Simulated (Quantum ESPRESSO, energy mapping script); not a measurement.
# FeH2O2 monolayer: exchange couplings from total energies

Aim: the exchange couplings of FeH2O2 monolayer from the energies of a few collinear orders, and the ordering temperature that they give.

Calculated with Quantum ESPRESSO 7.5; PBE with U = 5.17 eV on Fe d, ortho-atomic projectors; plane waves, U on orthogonalised atomic orbitals unless named otherwise, collinear spin, no spin–orbit coupling.

**1. The structure**

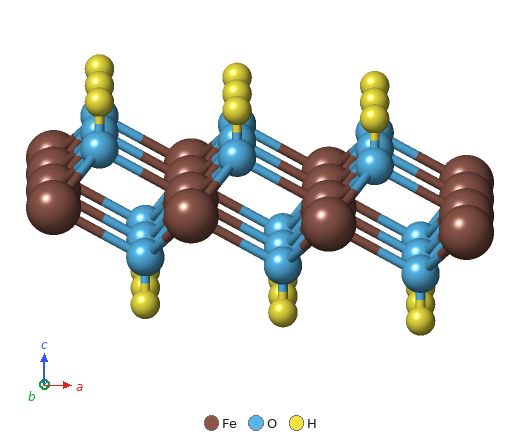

The starting structure, seen nearly edge on (iron brown, oxygen blue, hydrogen yellow). 3×3×1 cells are drawn. Some periodic images of atoms are drawn too.

The cell holds 5 atoms: 1 Fe, 2 O and 2 H. Cell: a = 3.243 Å, b = 3.243 Å, c = 18.976 Å, α = 90.0°, β = 90.0°, γ = 120.0°. It derives from FeH2O2. one layer cut from the bulk crystal, unrelaxed, 15 A of vacuum. Vacuum lies along c.

The cell comes from a database of computed structures, and need not be the one that the compound takes in experiment.

A Hubbard U penalises fractional filling of the shell. It raises the cost of virtual hops to the neighbours, so couplings that rest on such hops usually weaken. These runs use Quantum ESPRESSO.

**2. Probe run**

One run in the crystal's own cell, under PBE with U = 3.82 eV on Fe d, ortho-atomic projectors, Quantum ESPRESSO with GBRV potentials, shows which elements keep a moment. Transition or f elements with 0.3 μB or more enter the spin model; moments induced on other atoms do not.

The input, pw.in:

```
&control
  calculation = 'scf'
  prefix = 'pw'
  outdir = './tmp/'
  pseudo_dir = './pseudo/'
  verbosity = 'low'
/
&system
  ibrav = 0
  nat = 5
  ntyp = 3
  ecutwfc = 45
  ecutrho = 360
  nbnd = 26
  occupations = 'smearing'
  smearing = 'fd'
  degauss = 0.00367493
  nspin = 2
  starting_magnetization(1) = 0.2500
/
&electrons
  conv_thr = 1.2e-08
  electron_maxstep = 120
  mixing_beta = 0.3
  mixing_mode = 'plain'
/
ATOMIC_SPECIES
  Fe 55.8450 Fe.upf
  O 15.9990 O.upf
  H 1.0080 H.upf
CELL_PARAMETERS angstrom
  3.24334333 0.00000029 0.00000000
  -1.62167191 2.80881757 0.00000000
  0.00000000 0.00000000 18.97552900
ATOMIC_POSITIONS crystal
  Fe 0.00000000 0.00000000 0.50000000
  O 0.66666667 0.33333333 0.44617800
  O 0.33333333 0.66666667 0.55382200
  H 0.33333333 0.66666667 0.60475400
  H 0.66666667 0.33333333 0.39524600
K_POINTS automatic
  8 8 1 0 0 0
HUBBARD {ortho-atomic}
U Fe-3d 3.82
```

Command:

```
$ OMP_NUM_THREADS=1 mpirun -n 4 pw.x -nk 4 -in pw.in > pw.out
```

Output:

```text
Program PWSCF v.7.5 starts
[...]
unit-cell volume          =    1166.5597 (a.u.)^3
     number of atoms/cell      =            5
[...]
number of electrons       =        30.00
     number of Kohn-Sham states=           26
     kinetic-energy cutoff     =      45.0000  Ry
     charge density cutoff     =     360.0000  Ry
     scf convergence threshold =      1.2E-08
[...]
Exchange-correlation=  SLA  PW   PBX  PBC
[...]
Hubbard projectors: ortho-atomic
     Hubbard parameters of DFT+U (Dudarev formulation) in eV:
[...]
atomic species   magnetization
[...]
12 Sym. Ops., with inversion, found
[...]
number of k points=    10  Fermi-Dirac smearing, width (Ry)=  0.0037
[...]
Number of occupied Hubbard levels =    5.0000
     Atomic wfc used for Hubbard projectors are orthogonalized
[...]
iteration #  1     ecut=    45.00 Ry     beta= 0.30
[...]
Number of occupied Hubbard levels =    5.8653
[...]
total energy              =    -317.09888229 Ry
     estimated scf accuracy    <       0.46009671 Ry
     total magnetization       =     4.22 Bohr mag/cell
     absolute magnetization    =     4.22 Bohr mag/cell
     iteration #  2     ecut=    45.00 Ry     beta= 0.30
[...]
total energy              =    -317.17275238 Ry
     estimated scf accuracy    <       0.09145152 Ry
     total magnetization       =     4.00 Bohr mag/cell
     absolute magnetization    =     4.00 Bohr mag/cell
     iteration #  3     ecut=    45.00 Ry     beta= 0.30
[...]
total energy              =    -317.18291567 Ry
     estimated scf accuracy    <       0.02907709 Ry
     total magnetization       =     4.04 Bohr mag/cell
     absolute magnetization    =     4.05 Bohr mag/cell
[...]
total energy              =    -317.19366871 Ry
[...]
iteration # 15     ecut=    45.00 Ry     beta= 0.30
[...]
total energy              =    -317.19366951 Ry
     estimated scf accuracy    <       0.00000034 Ry
     total magnetization       =     4.05 Bohr mag/cell
     absolute magnetization    =     4.06 Bohr mag/cell
     iteration # 16     ecut=    45.00 Ry     beta= 0.30
[...]
Magnetic moment per site  (integrated on atomic sphere of radius R)
[...]
SPIN  1
     eigenvalues:
       0.991  0.991  0.991  0.994  0.994
     eigenvectors (columns):
      -1.000  0.000 -0.000 -0.000  0.000
      -0.000 -0.093 -0.201 -0.807  0.547
[...]
occupation matrix ns (before diag.):
[...]
SPIN  2
     eigenvalues:
[...]
eigenvectors (columns):
[...]
occupation matrix ns (before diag.):
[...]
0.000  0.000 -0.183  0.211 -0.000
       0.000 -0.183 -0.000 -0.000  0.211
     Number of occupied Hubbard levels =    6.1118
 ------ SPIN UP ------------
          k = 0.0000 0.0000 0.0000 (  6029 PWs)   bands (ev):
   -89.3906 -55.5034 -55.3883 -55.3883 -20.8257 -20.2213  -9.5577  -7.0611
    -6.6867  -6.6867  -4.6266  -4.5439  -4.5439  -3.1893  -3.1893  -1.2239
    -1.2239   0.5731   1.0877   1.9990   2.8252   3.3477   4.9394   5.3484
     6.4256   7.9742
          k =-0.0000 0.1443 0.0000 (  5995 PWs)   bands (ev):
[...]
6.8189   8.2024
          k =-0.0000 0.2887 0.0000 (  5961 PWs)   bands (ev):
[...]
7.7940   8.8141
          k =-0.0000 0.4330 0.0000 (  5942 PWs)   bands (ev):
[...]
k = 0.0000-0.5774 0.0000 (  5926 PWs)   bands (ev):
[...]
k = 0.1250 0.2165 0.0000 (  5981 PWs)   bands (ev):
[...]
k = 0.1250 0.3608 0.0000 (  5948 PWs)   bands (ev):
[...]
------ SPIN DOWN ----------
[...]
k =-0.0000 0.1443 0.0000 (  5995 PWs)   bands (ev):
[...]
k =-0.0000 0.2887 0.0000 (  5961 PWs)   bands (ev):
[...]
k =-0.0000 0.4330 0.0000 (  5942 PWs)   bands (ev):
[...]
k = 0.0000-0.5774 0.0000 (  5926 PWs)   bands (ev):
[...]
k = 0.2500 0.4330 0.0000 (  5937 PWs)   bands (ev):
[...]
8.5820   8.8073
          k = 0.2500 0.5774 0.0000 (  5936 PWs)   bands (ev):
[...]
-5.4018  -4.7358  -4.6691  -3.9663   1.0155   1.2024   2.8913   3.6789
     3.7050   5.6958   5.7774   6.5158   6.5956   7.5995   7.7129   8.1065
     8.1951   8.2930
     the Fermi energy is     0.8665 ev
!    total energy              =    -317.19366963 Ry
     estimated scf accuracy    <          5.9E-09 Ry
     smearing contrib. (-TS)   =      -0.00129556 Ry
     internal energy E=F+TS    =    -317.19237407 Ry
     The total energy is F=E-TS. E is the sum of the following terms:
     one-electron contribution =   -1633.30318550 Ry
     hartree contribution      =     820.44227217 Ry
     xc contribution           =     -45.39453428 Ry
     ewald contribution        =     540.96293960 Ry
     Hubbard energy            =       0.10013393 Ry
     total magnetization       =     4.05 Bohr mag/cell
     absolute magnetization    =     4.06 Bohr mag/cell
     convergence has been achieved in  16 iterations
=------------------------------------------------------------------------------=
   JOB DONE.
=------------------------------------------------------------------------------=
```

Wall time 25 s (4 MPI ranks of Intel Xeon 6975P-C (Granite Rapids), shared host); peak memory 0.98 GiB; 99 s of CPU time.

Spin moment in the sphere by atom:

| atom | spin moment in the sphere (μB) |
| --- | --- |
| Fe1 | 3.55 |
| O2 | 0.05 |
| O3 | 0.05 |
| H4 | 0.00 |
| H5 | 0.00 |

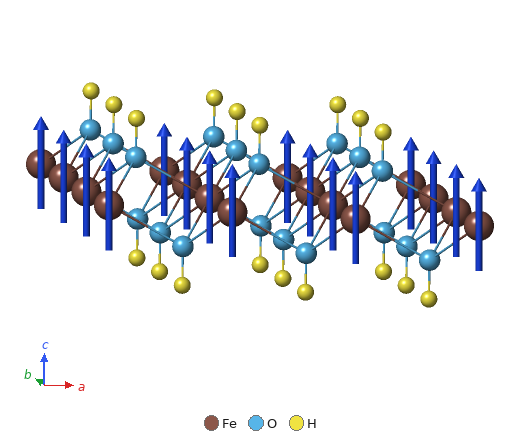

Spin moment in the sphere as arrows, the longest 3.55 μB. Up and down stand for the sign. Arrows give size and sign along the axis of quantisation, drawn up and down the page. 3×3×1 cells are drawn. Some periodic images of atoms are drawn too.

The run ends ferromagnetic; Fe carries the moments.

**3. Parallel start in cell A (10 atoms)**

Each cell gets its own parallel run on the same mesh, so that most of the mesh error cancels in the differences.

The potential files are GBRV's for PBE; pw.x takes the functional from them.

The input, pw.in:

```
&control
  calculation = 'scf'
  prefix = 'pw'
  outdir = './tmp/'
  pseudo_dir = './pseudo/'
  verbosity = 'low'
/
&system
  ibrav = 0
  nat = 10
  ntyp = 3
  ecutwfc = 45
  ecutrho = 360
  nbnd = 47
  occupations = 'smearing'
  smearing = 'fd'
  degauss = 0.00367493
  nspin = 2
  starting_magnetization(1) = 0.2500
/
&electrons
  conv_thr = 2.5e-08
  electron_maxstep = 120
  mixing_beta = 0.3
  mixing_mode = 'plain'
/
ATOMIC_SPECIES
  Fe 55.8450 Fe.upf
  O 15.9990 O.upf
  H 1.0080 H.upf
CELL_PARAMETERS angstrom
  3.24334333 0.00000029 0.00000000
  -3.24334383 5.61763514 0.00000000
  0.00000000 0.00000000 18.97552900
ATOMIC_POSITIONS crystal
  Fe 0.00000000 0.00000000 0.50000000
  Fe 0.00000000 0.50000000 0.50000000
  O 0.66666667 0.16666667 0.44617800
  O 0.66666667 0.66666667 0.44617800
  O 0.33333333 0.33333333 0.55382200
  O 0.33333333 0.83333333 0.55382200
  H 0.33333333 0.33333333 0.60475400
  H 0.33333333 0.83333333 0.60475400
  H 0.66666667 0.16666667 0.39524600
  H 0.66666667 0.66666667 0.39524600
K_POINTS automatic
  12 6 1 0 0 0
HUBBARD {ortho-atomic}
U Fe-3d 5.17
```

Output:

```text
[banner, memory and clock lines left out]
Program PWSCF v.7.5 starts
[...]
unit-cell volume          =    2333.1194 (a.u.)^3
     number of atoms/cell      =           10
[...]
number of electrons       =        60.00
     number of Kohn-Sham states=           47
     kinetic-energy cutoff     =      45.0000  Ry
     charge density cutoff     =     360.0000  Ry
     scf convergence threshold =      2.5E-08
[...]
Exchange-correlation=  SLA  PW   PBX  PBC
[...]
Hubbard projectors: ortho-atomic
     Hubbard parameters of DFT+U (Dudarev formulation) in eV:
[...]
atomic species   magnetization
[...]
4 Sym. Ops., with inversion, found
[...]
number of k points=    25  Fermi-Dirac smearing, width (Ry)=  0.0037
[...]
Number of occupied Hubbard levels =   10.0000
     Atomic wfc used for Hubbard projectors are orthogonalized
[...]
iteration #  1     ecut=    45.00 Ry     beta= 0.30
[...]
Number of occupied Hubbard levels =   11.4437
[...]
total energy              =    -634.06315820 Ry
     estimated scf accuracy    <       1.00891761 Ry
     total magnetization       =     8.70 Bohr mag/cell
     absolute magnetization    =     8.71 Bohr mag/cell
     iteration #  2     ecut=    45.00 Ry     beta= 0.30
[...]
total energy              =    -634.26191465 Ry
     estimated scf accuracy    <       0.27050313 Ry
     total magnetization       =     8.00 Bohr mag/cell
     absolute magnetization    =     8.01 Bohr mag/cell
     iteration #  3     ecut=    45.00 Ry     beta= 0.30
[...]
total energy              =    -634.29227763 Ry
     estimated scf accuracy    <       0.07806714 Ry
     total magnetization       =     8.17 Bohr mag/cell
     absolute magnetization    =     8.18 Bohr mag/cell
     iteration #  4     ecut=    45.00 Ry     beta= 0.30
[...]
total energy              =    -634.29531865 Ry
     estimated scf accuracy    <       0.06201706 Ry
     total magnetization       =     8.22 Bohr mag/cell
     absolute magnetization    =     8.24 Bohr mag/cell
     iteration #  5     ecut=    45.00 Ry     beta= 0.30
[...]
total energy              =    -634.30490334 Ry
     estimated scf accuracy    <       0.62856169 Ry
     total magnetization       =     8.18 Bohr mag/cell
     absolute magnetization    =     8.21 Bohr mag/cell
     iteration #  6     ecut=    45.00 Ry     beta= 0.30
[...]
total energy              =    -634.31887911 Ry
     estimated scf accuracy    <       0.06138911 Ry
     total magnetization       =     8.01 Bohr mag/cell
     absolute magnetization    =     8.04 Bohr mag/cell
     iteration #  7     ecut=    45.00 Ry     beta= 0.30
[...]
total energy              =    -634.31461249 Ry
     estimated scf accuracy    <       0.06180130 Ry
     total magnetization       =     8.00 Bohr mag/cell
     absolute magnetization    =     8.03 Bohr mag/cell
     iteration #  8     ecut=    45.00 Ry     beta= 0.30
[...]
total energy              =    -634.31396339 Ry
     estimated scf accuracy    <       0.02510737 Ry
     total magnetization       =     8.03 Bohr mag/cell
     absolute magnetization    =     8.06 Bohr mag/cell
     iteration #  9     ecut=    45.00 Ry     beta= 0.30
[...]
total energy              =    -634.31650851 Ry
     estimated scf accuracy    <       0.00214451 Ry
     total magnetization       =     8.16 Bohr mag/cell
     absolute magnetization    =     8.19 Bohr mag/cell
     iteration # 10     ecut=    45.00 Ry     beta= 0.30
[...]
total energy              =    -634.31677183 Ry
     estimated scf accuracy    <       0.00249559 Ry
     total magnetization       =     8.15 Bohr mag/cell
     absolute magnetization    =     8.18 Bohr mag/cell
[...]
total energy              =    -634.31772154 Ry
[...]
iteration # 22     ecut=    45.00 Ry     beta= 0.30
[...]
total energy              =    -634.31772112 Ry
     estimated scf accuracy    <       0.00001128 Ry
     total magnetization       =     8.14 Bohr mag/cell
     absolute magnetization    =     8.17 Bohr mag/cell
     iteration # 23     ecut=    45.00 Ry     beta= 0.30
[...]
total energy              =    -634.31772149 Ry
     estimated scf accuracy    <       0.00000073 Ry
     total magnetization       =     8.14 Bohr mag/cell
     absolute magnetization    =     8.17 Bohr mag/cell
     iteration # 24     ecut=    45.00 Ry     beta= 0.30
[...]
total energy              =    -634.31772154 Ry
[...]
0.000  0.000  0.994  0.001  0.000
      -0.000 -0.000  0.001  0.992 -0.000
[...]
SPIN  2
     eigenvalues:
[...]
eigenvectors (columns):
[...]
occupation matrix ns (before diag.):
[...]
------------------------ ATOM    2 ------------------------
     Tr[ns(  2)] (up, down, total) =   4.96446  1.12707  6.09153
     Atomic magnetic moment for atom   2 =   3.83739
     SPIN  1
     eigenvalues:
[...]
eigenvectors (columns):
[...]
occupation matrix ns (before diag.):
[...]
SPIN  2
     eigenvalues:
[...]
eigenvectors (columns):
[...]
occupation matrix ns (before diag.):
       0.013  0.000 -0.002  0.001  0.000
       0.000  0.361  0.000  0.000 -0.185
      -0.002  0.000  0.360 -0.185 -0.000
       0.001  0.000 -0.185  0.197  0.000
       0.000 -0.185 -0.000  0.000  0.196
     Number of occupied Hubbard levels =   12.1830
 ------ SPIN UP ------------
[... cut ...]
          k =-0.5000-0.0962 0.0000 ( 11846 PWs)   bands (ev):
   -89.5748 -89.5741 -55.6506 -55.6504 -55.6071 -55.6067 -55.5964 -55.5945
   -20.3742 -20.3740 -20.2850 -20.2847  -8.7094  -8.7091  -8.4214  -8.4212
    -6.9077  -6.9074  -6.6069  -6.6068  -5.8339  -5.8338  -5.3548  -5.3538
    -4.8682  -4.8681  -4.7899  -4.7899  -4.3208  -4.3203  -2.9185  -2.9182
    -2.0678  -2.0675   4.2198   4.2199   4.3566   4.3567   5.6794   5.6798
     6.2370   6.2374   6.7594   6.7597   7.1738   7.1740   7.4837
          k =-0.5000-0.5774 0.0000 ( 11874 PWs)   bands (ev):
   -89.5748 -89.5741 -55.6506 -55.6504 -55.6060 -55.6058 -55.5974 -55.5954
   -20.3809 -20.3807 -20.2779 -20.2777  -8.6138  -8.6135  -8.5164  -8.5163
    -6.9264  -6.9260  -6.4305  -6.4303  -5.9572  -5.9571  -5.4335  -5.4323
    -4.8988  -4.8987  -4.8036  -4.8035  -4.2662  -4.2657  -2.6180  -2.6178
    -2.3860  -2.3856   4.1821   4.1822   4.2195   4.2196   5.5716   5.5720
     6.1421   6.1424   6.9343   6.9349   7.8003   7.8005   7.9737
 ------ SPIN DOWN ----------
          k = 0.0000 0.0000 0.0000 ( 11955 PWs)   bands (ev):
[...]
5.0491   5.2732   5.6800   5.6880   5.7632   6.6036   6.9263
          k =-0.0000 0.0962 0.0000 ( 11929 PWs)   bands (ev):
[...]
4.6150   5.3072   5.3785   5.8310   6.0012   6.4783   6.8131
          k =-0.0000 0.1925 0.0000 ( 11929 PWs)   bands (ev):
[...]
4.4561   4.5105   5.0534   5.7486   5.8090   6.2592   7.3842
          k = 0.0000-0.2887 0.0000 ( 11922 PWs)   bands (ev):
[...]
4.5290   4.5296   4.8780   4.8781   6.4563   6.4564   6.9274
          k = 0.0833 0.0481 0.0000 ( 11917 PWs)   bands (ev):
[...]
4.9936   5.3071   5.8310   5.9397   6.2505   6.3945   6.8131
          k = 0.0833 0.1443 0.0000 ( 11919 PWs)   bands (ev):
[...]
4.5260   4.9182   5.5773   5.6629   6.1179   6.3345   7.2049
          k = 0.0833 0.2406 0.0000 ( 11941 PWs)   bands (ev):
[...]
4.5133   4.6615   4.8150   5.3968   6.2153   6.6757   6.9444
          k = 0.1667 0.0962 0.0000 ( 11904 PWs)   bands (ev):
[...]
4.7598   5.7921   5.8088   6.2591   6.3772   6.8916   7.2615
          k = 0.1667 0.1925 0.0000 ( 11931 PWs)   bands (ev):
[...]
k = 0.1667 0.2887 0.0000 ( 11902 PWs)   bands (ev):
[...]
k = 0.1667 0.0000 0.0000 ( 11901 PWs)   bands (ev):
[...]
k = 0.2500 0.1443 0.0000 ( 11898 PWs)   bands (ev):
[...]
k = 0.2500 0.2406 0.0000 ( 11898 PWs)   bands (ev):
[...]
k = 0.2500-0.0481 0.0000 ( 11920 PWs)   bands (ev):
[...]
k = 0.3333 0.1925 0.0000 ( 11871 PWs)   bands (ev):
[...]
k = 0.3333 0.2887 0.0000 ( 11888 PWs)   bands (ev):
[...]
k = 0.3333-0.0962 0.0000 ( 11887 PWs)   bands (ev):
[...]
k = 0.3333 0.0000 0.0000 ( 11879 PWs)   bands (ev):
[...]
k = 0.4167 0.2406 0.0000 ( 11840 PWs)   bands (ev):
[...]
k = 0.4167 0.4330 0.0000 ( 11870 PWs)   bands (ev):
[...]
k = 0.4167-0.0481 0.0000 ( 11877 PWs)   bands (ev):
[...]
6.1652   6.6946   6.8984   7.1413   7.5474   7.6707   8.0495
          k =-0.5000-0.2887 0.0000 ( 11852 PWs)   bands (ev):
[...]
5.7632   5.7637   6.7753   6.7761   6.9261   6.9264   7.3514
          k =-0.5000-0.1925 0.0000 ( 11828 PWs)   bands (ev):
[...]
6.2504   6.2507   6.3944   6.3947   6.8016   6.8020   7.6363
          k =-0.5000-0.0962 0.0000 ( 11846 PWs)   bands (ev):
[...]
6.3770   6.3774   6.8916   6.8917   7.2614   7.2617   7.6182
          k =-0.5000-0.5774 0.0000 ( 11874 PWs)   bands (ev):
   -84.9881 -84.9876 -51.1876 -51.1872 -51.1374 -51.1372 -51.1273 -51.1265
   -20.2059 -20.2056 -20.0600 -20.0597  -8.2472  -8.2470  -7.6941  -7.6939
    -5.3275  -5.3275  -4.7832  -4.7832  -4.5449  -4.5444  -3.9457  -3.9455
     0.8704   0.8704   1.0547   1.0559   3.4039   3.4050   3.7533   3.7546
     3.7919   3.7922   4.6439   4.6446   4.6579   4.6580   5.6885   5.6889
     6.2817   6.2822   7.0823   7.0824   7.9545   7.9547   8.1804
     the Fermi energy is     0.7717 ev
!    total energy              =    -634.31772157 Ry
     estimated scf accuracy    <          7.7E-09 Ry
     smearing contrib. (-TS)   =      -0.00299733 Ry
     internal energy E=F+TS    =    -634.31472424 Ry
     The total energy is F=E-TS. E is the sum of the following terms:
     one-electron contribution =   -3266.09402585 Ry
     hartree contribution      =    1640.39308895 Ry
     xc contribution           =     -90.80131520 Ry
     ewald contribution        =    1081.92587921 Ry
     Hubbard energy            =       0.26164866 Ry
     total magnetization       =     8.14 Bohr mag/cell
     absolute magnetization    =     8.17 Bohr mag/cell
     convergence has been achieved in  26 iterations
```

Run time: 3.7 min. Hardware: 4 MPI ranks; peak memory 2.3 GiB; 15 min of CPU time.

Spin moment in the sphere by atom:

| atom | spin moment in the sphere (μB) |
| --- | --- |
| Fe1 | 3.58 |
| Fe2 | 3.58 |
| O3 | 0.04 |
| O4 | 0.04 |
| O5 | 0.04 |
| O6 | 0.04 |
| H7 | 0.00 |
| H8 | 0.00 |
| H9 | 0.00 |
| H10 | 0.00 |

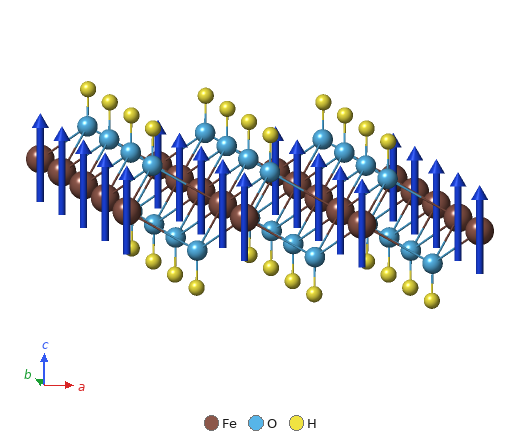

Spin moment in the sphere as arrows, the longest 3.58 μB. Up and down stand for the sign. Arrows give size and sign along the axis of quantisation, drawn up and down the page. 3×2×1 cells are drawn. Some periodic images of atoms are drawn too.

The run ends ferromagnetic.

(Continued in part 2 of 2.)

[Logs and program files are shortened in this print: banners, set-up blocks, solver, clock and traceback lines can be left out without a mark of their own.]

[Logs are printed without paths, hosts, clocks, repeated set-up lines and the standing remarks that a program may print on its own settings, such as how far it seeks lower states.]

[Hosts, paths, dates, database ids (printed as entryN), source tags and the programs' standing remarks are cut or masked in the printed files.]

[Where a cell is said to come from a database of computed structures, the database is the Materials Project.]
